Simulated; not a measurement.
# MgTe: dielectric function and electron energy loss

MgTe, hexagonal, space group P6₃mc (No. 186), with a = 4.520 Å and c = 7.330 Å. The program computed the response with PBE, from independent transitions between the bands, on a mesh of 9 × 9 × 5 k-points, with Gaussian lines of 0.17 eV full width, widened afterwards by a Gaussian of 0.60 eV. The curves hold for a field along the optic axis.

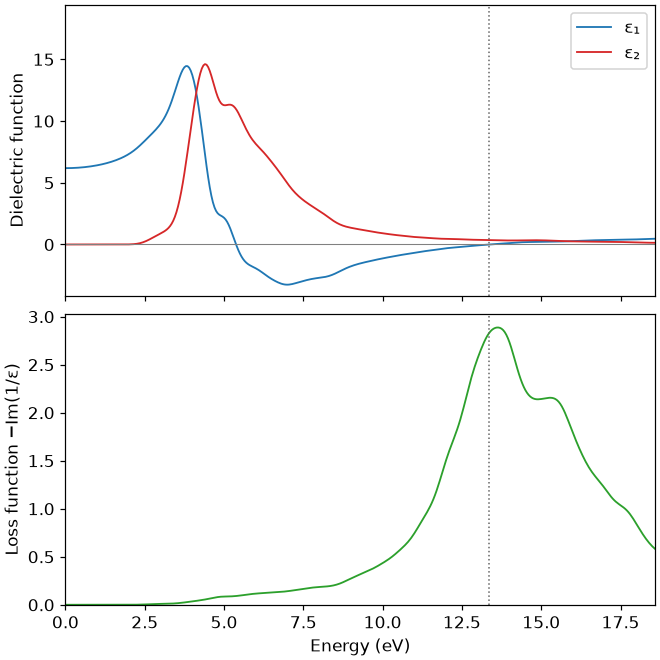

Of all losses up to 21 eV, where the spectrum ends, a fast electron suffers those of about 13.7 eV most readily: there the loss function peaks. Close by, at 13.4 eV (dotted), ε₁ rises through zero while ε₂ has fallen to 0.35: the mark of a plasmon.

All this is for vanishing momentum transfer. Local fields are left out. Spin–orbit coupling, sizeable for Te, isn't included.

The run (SCF and optical response, PBE, MgTe, 4 atoms, k-mesh 6×6×3, cutoff 420 eV, dense mesh 9×9×5) took 92 s on 4 threads of AMD EPYC 7R43 (Zen 3), shared host.
